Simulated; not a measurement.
# Molecular dynamics, with input and output: C2H8FOSbSi (part 1 of 3)

C2H8FOSbSi, computed with RKS r2SCAN/def2-SVP.

The geometry comes from this level: PBE0-D4/def2-TZVP. Figures and captions count atoms from 1; the log counts them from 0 in places.

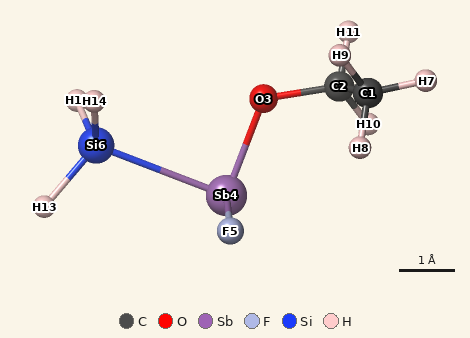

Fig. 1: The structure as given in the input (ball-and-stick view, seen at a tilt; atoms are numbered from 1 in the order of the input). Sticks mark near contacts. Bond lengths as drawn: C–C 1.51 Å, C–H 1.09 to 1.10 Å, C–O 1.42 Å, F–Sb 1.93 Å, H–Si 1.48 to 1.49 Å, O–Sb 1.95 Å and Sb–Si 2.60 Å.

### The input
```yaml
crystal:
  periodic: [false, false, false]
  atoms:
    - {symbol: C, position_ang: [0.190363, -2.329732, -0.157303]}
    - {symbol: C, position_ang: [1.067447, -1.202506, -0.652396]}
    - {symbol: O, position_ang: [0.663626, 0.044912, -0.112390]}
    - {symbol: Sb, position_ang: [-0.604196, 1.162306, -1.086217]}
    - {symbol: F, position_ang: [-2.226656, 0.328226, -0.451765]}
    - {symbol: Si, position_ang: [-0.553750, 2.848084, 0.892771]}
    - {symbol: H, position_ang: [0.549258, -3.288930, -0.539954]}
    - {symbol: H, position_ang: [-0.843996, -2.191670, -0.480990]}
    - {symbol: H, position_ang: [0.199929, -2.365184, 0.933736]}
    - {symbol: H, position_ang: [1.065370, -1.175811, -1.752606]}
    - {symbol: H, position_ang: [2.105125, -1.359292, -0.339573]}
    - {symbol: H, position_ang: [0.748826, 3.566544, 0.887271]}
    - {symbol: H, position_ang: [-1.649702, 3.840331, 0.729993]}
    - {symbol: H, position_ang: [-0.724544, 2.093323, 2.158322]}
basis:
  gaussian: {orbitals: def2-SVP}
hamiltonian: {xc: {name: r2SCAN}}
md: {timestep: 2 fs, n_steps: 50, ensemble: nvt_nose_hoover, temperature: 1500, initial_velocities: maxwell_boltzmann, seed: 943}
```

Run on 4 threads of Arm Neoverse V2, 23 GiB of memory available, shared host.

Launch command:
```bash
dft run in.yaml --threads 4 --pin off --events-out ev --progress --plain --max-ram 11315MiB
```

### Log
```
Functional definition: r2SCAN
  name "r2SCAN"
  cite "Furness, Kaplan, Ning, Perdew & Sun, J. Phys. Chem. Lett. 11, 8208 (2020) doi:10.1021/acs.jpclett.0c02405"
  cite "Furness, Kaplan, Ning, Perdew & Sun, J. Phys. Chem. Lett. 11, 9248 (2020) doi:10.1021/acs.jpclett.0c03077"
  parent r2scan
  parameter k0 = 0.174
  parameter k1 = 0.065
  parameter a1 = 4.9479
  exchange = r2scan_x(k0 = k0, k1 = k1, a1 = a1)
  correlation = r2scan_c
1583 factors; their error is unknown
mean field evaluation 1: about -21364.4113 eV, gradient 6.8e1 eV
mean field evaluation 2: about -21295.7347 eV, gradient 1.7e2 eV
mean field evaluation 4: about -21374.2359 eV, gradient 1.4e1 eV
mean field evaluation 8: about -21374.6108 eV, gradient 1.4e-1 eV
mean field evaluation 16: about -21374.5379 eV, gradient 1.9e-3 eV
mean field -21374.53794956 eV, -785.4997814642 hartree, gradient 1.5e-5 eV, S^2 0.000000; 0 other end points of the search recorded, 0 dependent functions left out
the calculation of the forces begins
reference -21374.53796201 eV, -785.4997819216 hartree; 37, 37 occupied and 103, 103 virtual orbitals, 1583 factors
md step     0: t =     0.00 fs  T =  1500.0 K  F+E_penalty+E_count = -21374.53794956 eV  E_kin = 2.326680 eV  conserved = -21372.21126958 eV  (30 SCF iters)
these checks for a lower state are left out or cut short: starts, cluster_reference, orbital_swaps, neighbouring_geometries, increment
1583 factors; their error is unknown
mean field -21373.78286705 eV, -785.4720326938 hartree, gradient 1.1e-5 eV, S^2 0.000000; 0 other end points of the search recorded, 0 dependent functions left out
the calculation of the forces begins
reference -21373.78287939 eV, -785.4720331472 hartree; 37, 37 occupied and 103, 103 virtual orbitals, 1583 factors
md step     1: t =     2.00 fs  T =  1109.6 K  F+E_penalty+E_count = -21373.78286705 eV  E_kin = 1.721179 eV  conserved = -21372.06173247 eV  (32 SCF iters)
[... from here on the SCF iterations and repeated set-up lines of each step are left out, up to the last step ...]
md step     2: t =     4.00 fs  T =   882.5 K  F+E_penalty+E_count = -21373.46999321 eV  E_kin = 1.368915 eV  conserved = -21372.10145602 eV  (31 SCF iters)
md step     3: t =     6.00 fs  T =   847.0 K  F+E_penalty+E_count = -21373.43960559 eV  E_kin = 1.313759 eV  conserved = -21372.12694669 eV  (32 SCF iters)
md step     4: t =     8.00 fs  T =   664.6 K  F+E_penalty+E_count = -21373.07932862 eV  E_kin = 1.030904 eV  conserved = -21372.05056464 eV  (33 SCF iters)
md step     5: t =    10.00 fs  T =   695.9 K  F+E_penalty+E_count = -21373.20528552 eV  E_kin = 1.079491 eV  conserved = -21372.12934387 eV  (32 SCF iters)
md step     6: t =    12.00 fs  T =   738.7 K  F+E_penalty+E_count = -21373.19858844 eV  E_kin = 1.145867 eV  conserved = -21372.05823618 eV  (32 SCF iters)
md step     7: t =    14.00 fs  T =   908.2 K  F+E_penalty+E_count = -21373.53229160 eV  E_kin = 1.408678 eV  conserved = -21372.13190633 eV  (32 SCF iters)
md step     8: t =    16.00 fs  T =   835.0 K  F+E_penalty+E_count = -21373.43024337 eV  E_kin = 1.295144 eV  conserved = -21372.14677221 eV  (32 SCF iters)
md step     9: t =    18.00 fs  T =   611.4 K  F+E_penalty+E_count = -21372.94751474 eV  E_kin = 0.948370 eV  conserved = -21372.01402592 eV  (32 SCF iters)
md step    10: t =    20.00 fs  T =   840.2 K  F+E_penalty+E_count = -21373.45187454 eV  E_kin = 1.303195 eV  conserved = -21372.16732920 eV  (32 SCF iters)
md step    11: t =    22.00 fs  T =   830.5 K  F+E_penalty+E_count = -21373.35777285 eV  E_kin = 1.288261 eV  conserved = -21372.09297108 eV  (32 SCF iters)
md step    12: t =    24.00 fs  T =   684.2 K  F+E_penalty+E_count = -21373.13463022 eV  E_kin = 1.061229 eV  conserved = -21372.10165855 eV  (32 SCF iters)
md step    13: t =    26.00 fs  T =   604.7 K  F+E_penalty+E_count = -21372.98538042 eV  E_kin = 0.937994 eV  conserved = -21372.08017776 eV  (32 SCF iters)
md step    14: t =    28.00 fs  T =   659.4 K  F+E_penalty+E_count = -21373.06708009 eV  E_kin = 1.022782 eV  conserved = -21372.08202857 eV  (31 SCF iters)
md step    15: t =    30.00 fs  T =   846.0 K  F+E_penalty+E_count = -21373.38906680 eV  E_kin = 1.312238 eV  conserved = -21372.12099194 eV  (32 SCF iters)
md step    16: t =    32.00 fs  T =   799.2 K  F+E_penalty+E_count = -21373.30860260 eV  E_kin = 1.239598 eV  conserved = -21372.12067944 eV  (32 SCF iters)
md step    17: t =    34.00 fs  T =   821.0 K  F+E_penalty+E_count = -21373.28696252 eV  E_kin = 1.273410 eV  conserved = -21372.07313072 eV  (32 SCF iters)
md step    18: t =    36.00 fs  T =  1037.8 K  F+E_penalty+E_count = -21373.68888575 eV  E_kin = 1.609738 eV  conserved = -21372.14835581 eV  (34 SCF iters)
md step    19: t =    38.00 fs  T =   908.5 K  F+E_penalty+E_count = -21373.41185322 eV  E_kin = 1.409239 eV  conserved = -21372.08234526 eV  (31 SCF iters)
md step    20: t =    40.00 fs  T =   794.6 K  F+E_penalty+E_count = -21373.22240973 eV  E_kin = 1.232486 eV  conserved = -21372.07932420 eV  (32 SCF iters)
md step    21: t =    42.00 fs  T =   783.1 K  F+E_penalty+E_count = -21373.21038634 eV  E_kin = 1.214680 eV  conserved = -21372.09456819 eV  (33 SCF iters)
md step    22: t =    44.00 fs  T =   874.2 K  F+E_penalty+E_count = -21373.31763805 eV  E_kin = 1.356012 eV  conserved = -21372.07096769 eV  (33 SCF iters)
md step    23: t =    46.00 fs  T =   987.4 K  F+E_penalty+E_count = -21373.54894883 eV  E_kin = 1.531563 eV  conserved = -21372.13903480 eV  (32 SCF iters)
md step    24: t =    48.00 fs  T =   708.2 K  F+E_penalty+E_count = -21373.06929837 eV  E_kin = 1.098542 eV  conserved = -21372.10404054 eV  (32 SCF iters)
md step    25: t =    50.00 fs  T =   556.6 K  F+E_penalty+E_count = -21372.73175180 eV  E_kin = 0.863427 eV  conserved = -21372.01073211 eV  (31 SCF iters)
md step    26: t =    52.00 fs  T =   848.6 K  F+E_penalty+E_count = -21373.32825541 eV  E_kin = 1.316254 eV  conserved = -21372.16513554 eV  (32 SCF iters)
md step    27: t =    54.00 fs  T =   773.6 K  F+E_penalty+E_count = -21373.08317361 eV  E_kin = 1.199958 eV  conserved = -21372.04921820 eV  (32 SCF iters)
md step    28: t =    56.00 fs  T =   644.0 K  F+E_penalty+E_count = -21372.90002296 eV  E_kin = 0.998913 eV  conserved = -21372.07881758 eV  (32 SCF iters)
md step    29: t =    58.00 fs  T =   576.1 K  F+E_penalty+E_count = -21372.74362372 eV  E_kin = 0.893654 eV  conserved = -21372.03820701 eV  (32 SCF iters)
md step    30: t =    60.00 fs  T =   767.8 K  F+E_penalty+E_count = -21373.05209510 eV  E_kin = 1.190886 eV  conserved = -21372.06157789 eV  (32 SCF iters)
md step    31: t =    62.00 fs  T =  1041.0 K  F+E_penalty+E_count = -21373.51892684 eV  E_kin = 1.614739 eV  conserved = -21372.12143379 eV  (32 SCF iters)
md step    32: t =    64.00 fs  T =   961.2 K  F+E_penalty+E_count = -21373.33292229 eV  E_kin = 1.490887 eV  conserved = -21372.07836847 eV  (32 SCF iters)
md step    33: t =    66.00 fs  T =   906.7 K  F+E_penalty+E_count = -21373.21921022 eV  E_kin = 1.406467 eV  conserved = -21372.06728121 eV  (31 SCF iters)
md step    34: t =    68.00 fs  T =   972.7 K  F+E_penalty+E_count = -21373.34179494 eV  E_kin = 1.508759 eV  conserved = -21372.10630717 eV  (32 SCF iters)
md step    35: t =    70.00 fs  T =   817.9 K  F+E_penalty+E_count = -21373.03183398 eV  E_kin = 1.268687 eV  conserved = -21372.05461641 eV  (32 SCF iters)
md step    36: t =    72.00 fs  T =   733.2 K  F+E_penalty+E_count = -21372.88856190 eV  E_kin = 1.137268 eV  conserved = -21372.05889214 eV  (32 SCF iters)
md step    37: t =    74.00 fs  T =   743.0 K  F+E_penalty+E_count = -21372.86630022 eV  E_kin = 1.152494 eV  conserved = -21372.03713015 eV  (33 SCF iters)
md step    38: t =    76.00 fs  T =  1055.5 K  F+E_penalty+E_count = -21373.38716057 eV  E_kin = 1.637152 eV  conserved = -21372.09289391 eV  (33 SCF iters)
md step    39: t =    78.00 fs  T =  1301.0 K  F+E_penalty+E_count = -21373.77524092 eV  E_kin = 2.018054 eV  conserved = -21372.12591807 eV  (32 SCF iters)
md step    40: t =    80.00 fs  T =  1059.5 K  F+E_penalty+E_count = -21373.31759055 eV  E_kin = 1.643385 eV  conserved = -21372.06883951 eV  (32 SCF iters)
md step    41: t =    82.00 fs  T =   995.2 K  F+E_penalty+E_count = -21373.19133385 eV  E_kin = 1.543615 eV  conserved = -21372.06498772 eV  (32 SCF iters)
md step    42: t =    84.00 fs  T =   973.3 K  F+E_penalty+E_count = -21373.19908416 eV  E_kin = 1.509634 eV  conserved = -21372.12852470 eV  (32 SCF iters)
md step    43: t =    86.00 fs  T =   697.1 K  F+E_penalty+E_count = -21372.62834456 eV  E_kin = 1.081306 eV  conserved = -21372.00473115 eV  (32 SCF iters)
md step    44: t =    88.00 fs  T =   663.4 K  F+E_penalty+E_count = -21372.60418092 eV  E_kin = 1.028947 eV  conserved = -21372.04827118 eV  (32 SCF iters)
md step    45: t =    90.00 fs  T =   661.2 K  F+E_penalty+E_count = -21372.54292428 eV  E_kin = 1.025544 eV  conserved = -21372.00553763 eV  (32 SCF iters)
md step    46: t =    92.00 fs  T =   935.1 K  F+E_penalty+E_count = -21372.99467015 eV  E_kin = 1.450471 eV  conserved = -21372.05073272 eV  (32 SCF iters)
md step    47: t =    94.00 fs  T =  1034.4 K  F+E_penalty+E_count = -21373.22484093 eV  E_kin = 1.604551 eV  conserved = -21372.14948085 eV  (32 SCF iters)
md step    48: t =    96.00 fs  T =   650.9 K  F+E_penalty+E_count = -21372.33801676 eV  E_kin = 1.009559 eV  conserved = -21371.87696121 eV  (32 SCF iters)
md step    49: t =    98.00 fs  T =   984.4 K  F+E_penalty+E_count = -21373.11555707 eV  E_kin = 1.526847 eV  conserved = -21372.15594519 eV  (32 SCF iters)
these checks for a lower state are left out or cut short: starts, cluster_reference, orbital_swaps, neighbouring_geometries, increment
1583 factors; their error is unknown
mean field evaluation 416: about -21373.1883 eV, gradient 1.3e-5 eV
mean field -21373.18828471 eV, -785.4501821956 hartree, gradient 1.3e-5 eV, S^2 0.000000; 0 other end points of the search recorded, 0 dependent functions left out
the calculation of the forces begins
reference -21373.18829703 eV, -785.4501826483 hartree; 37, 37 occupied and 103, 103 virtual orbitals, 1583 factors
1583 factors; their error is unknown
mean field -21373.18828471 eV, -785.4501821956 hartree, gradient 2.3e-5 eV, S^2 0.000000; 1 other end points of the search recorded, 0 dependent functions left out
the calculation of the forces begins
reference -21373.18829703 eV, -785.4501826483 hartree; 37, 37 occupied and 103, 103 virtual orbitals, 1583 factors
md step    50: t =   100.00 fs  T =  1111.6 K  F+E_penalty+E_count = -21373.18828471 eV  E_kin = 1.724198 eV  conserved = -21372.05514497 eV  (31 SCF iters)
```

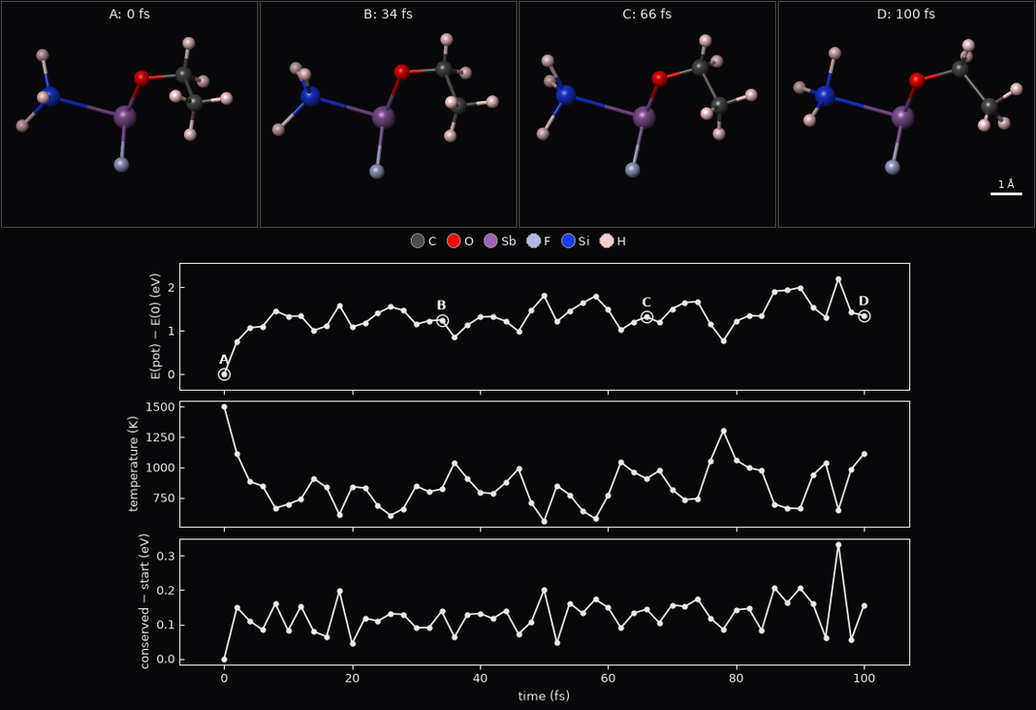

Fig. 2: Frames of the molecular dynamics (ball-and-stick, seen at a tilt) above the curves, on which the letters mark them. The trajectory kept here has 51 frames over 100 fs. The temperature starts at 1500 K, ranges from 557 to 1500 K and averages 864 K over the second half. The potential energy ends 1.350 eV above its first value. The conserved quantity stays within 0.33 eV. After an unweighted best fit of the last frame on the first, the root-mean-square displacement is 1.04 Å, and H14 has moved furthest (2.13 Å).

```
Total energy: -21373.18829703 eV, -785.4501826483 hartree
Atom 0 at     0.215901    -2.334571    -0.831022 Å, force     2.423268     0.644929    -3.214693 eV/Å
Atom 1 at     1.229319    -1.117777    -0.449318 Å, force    -1.258352    -1.479232     1.745487 eV/Å
Atom 2 at     0.536103    -0.037516     0.260511 Å, force     0.431455    -0.471098    -1.089568 eV/Å
Atom 3 at    -0.604585     1.075912    -1.045130 Å, force     0.183866     0.102393     0.818993 eV/Å
Atom 4 at    -2.358404     0.558945    -0.354653 Å, force    -0.023534    -0.155066    -0.081042 eV/Å
Atom 5 at    -0.529423     3.064459     0.733586 Å, force     1.282779     0.676912    -1.723277 eV/Å
Atom 6 at     0.943756    -3.151757    -0.939112 Å, force     0.117175    -0.410308    -0.062888 eV/Å
Atom 7 at    -0.134480    -2.285556    -1.956819 Å, force    -0.142554     0.271679     2.171177 eV/Å
Atom 8 at    -0.496601    -2.767510    -0.131760 Å, force    -0.504038     0.834798     0.435081 eV/Å
Atom 9 at     1.772882    -0.648932    -1.334120 Å, force    -0.322175    -1.106352     0.653943 eV/Å
Atom 10 at     1.974401    -1.726286     0.281827 Å, force    -1.194301     2.142496    -1.267835 eV/Å
Atom 11 at    -0.339764     4.523471     0.165393 Å, force    -0.789582    -1.020466     0.419547 eV/Å
Atom 12 at    -1.511869     2.755832     1.756552 Å, force    -0.461374     0.169412     0.580655 eV/Å
Atom 13 at     0.885193     2.835061     1.085461 Å, force     0.257367    -0.200097     0.614418 eV/Å
Dipole moment:     0.325835     0.065739    -0.406989 e Å
```

### Trajectory as extended XYZ (Å, eV, eV/Å), 33 of the 51 frames kept, from step=0 to step=50
```
14
Properties=species:S:1:pos:R:3:forces:R:3 step=0 time_fs=0.0 energy=-21374.53795 temperature=1500.0
C     0.1904   -2.3297   -0.1573    0.1114   0.0838  -0.0795
C     1.0674   -1.2025   -0.6524   -0.1403   0.0108   0.1237
O     0.6636    0.0449   -0.1124    0.5339  -0.3217   0.5689
Sb   -0.6042    1.1623   -1.0862   -0.0119   0.8301  -0.8284
F    -2.2267    0.3282   -0.4518   -0.6298  -0.3289   0.2679
Si   -0.5537    2.8481    0.8928    0.0214  -0.0700  -0.0590
H     0.5493   -3.2889   -0.5400    0.0829  -0.2769  -0.0905
H    -0.8440   -2.1917   -0.4810   -0.2978   0.0615  -0.0857
H     0.1999   -2.3652    0.9337   -0.0063  -0.0037   0.3095
H     1.0654   -1.1758   -1.7526    0.0265  -0.0184  -0.3424
H     2.1051   -1.3593   -0.3396    0.3174  -0.0641   0.0816
H     0.7488    3.5665    0.8873    0.1175   0.0733   0.0165
H    -1.6497    3.8403    0.7300   -0.1050   0.0882  -0.0034
H    -0.7245    2.0933    2.1583   -0.0201  -0.0639   0.1207
14
Properties=species:S:1:pos:R:3:forces:R:3 step=2 time_fs=4.0 energy=-21373.46999 temperature=882.5
C     0.1462   -2.3239   -0.1913    3.1321  -2.0699   1.1297
C     1.1360   -1.2517   -0.6653   -2.5115   1.7927  -1.1451
O     0.6925    0.0845   -0.0770    0.7924  -1.7915  -0.5581
Sb   -0.6079    1.1600   -1.0758    0.1368   0.5892  -1.1391
F    -2.2571    0.3483   -0.4696   -0.5318  -0.3150   0.3422
Si   -0.5398    2.8670    0.8672   -4.4822  -2.9006   0.8926
H     0.5554   -3.3398   -0.5063   -0.4682   0.8354  -0.5500
H    -0.8953   -2.2700   -0.5123   -0.1511   0.4768   0.2232
H     0.3728   -2.5239    0.8978   -1.2139   0.8335  -0.4101
H     1.0660   -1.2543   -1.8558    0.6343   0.3889   2.0800
H     2.1516   -1.2749   -0.2575    0.1595  -0.7818  -0.3234
H     0.6373    3.4906    0.7835    3.3991   2.0317   0.0888
H    -1.8000    3.7341    0.8130    0.6951  -0.1215   0.0181
H    -0.7493    1.8223    2.0232    0.4095   1.0322  -0.6488
```

Time and hardware: the run behind this (14 atoms in its input) took 3.4 min of wall time on 4 threads of Arm Neoverse V2. The machine was shared with other jobs. The program was a development build.
